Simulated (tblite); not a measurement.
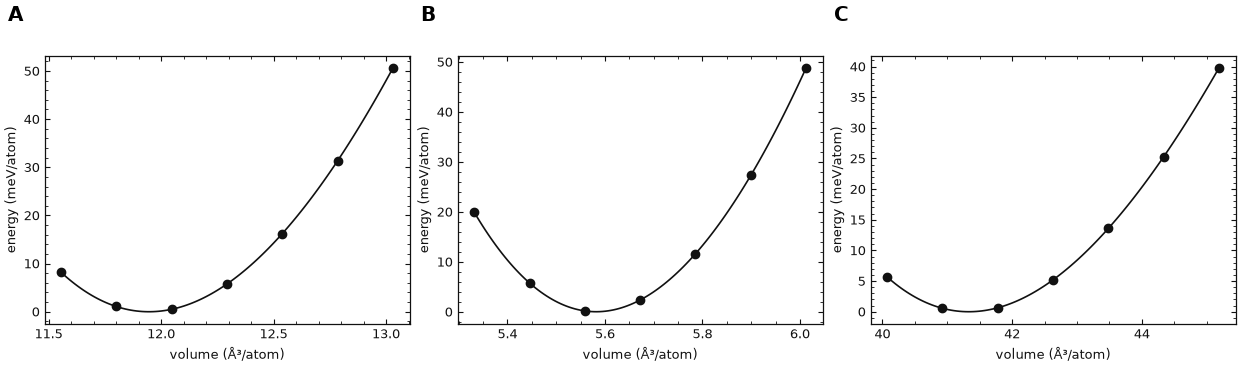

Each panel shows the energy against volume for one of these solids: C, P6_3/mmc (No. 194); I, Cmce (No. 64); Ti₃GeC₂, P6_3/mmc (No. 194).

How it was computed, with tblite 0.8.0: tight-binding or semiempirical theory, no spin polarisation; energies at scaled volumes of the given cell, shape and fractions fixed, counted from the fit's minimum, third-order Birch-Murnaghan fit. Level: GFN1-xTB.

**Which panel belongs to which solid?**

A is Ti₃GeC₂ (energy from 0.51 meV/atom to 50.60 meV/atom, V0 11.95 Å³/atom, B0 193 GPa); B is C (energy from 0.16 meV/atom to 48.80 meV/atom, V0 5.582 Å³/atom, B0 529 GPa); C is I (energy from 0.56 meV/atom to 39.76 meV/atom, V0 41.33 Å³/atom, B0 44 GPa).

For C, limits of the calculation: gamma point supercell; shape and atomic fractions are frozen while scaling, which makes layered, chain and framework solids too stiff.

For I, limits of the calculation: gamma point supercell; shape and atomic fractions are frozen while scaling, which makes layered, chain and framework solids too stiff.

For Ti₃GeC₂, limits of the calculation: gamma point supercell; shape and atomic fractions are frozen while scaling, which makes layered, chain and framework solids too stiff.

Timing: 24 timed runs behind this took 1.4 s to 2.2 min of wall time each (median 2.7 s), on one thread of Arm Neoverse V1 or Arm Neoverse V2. The hosts were shared with other jobs.
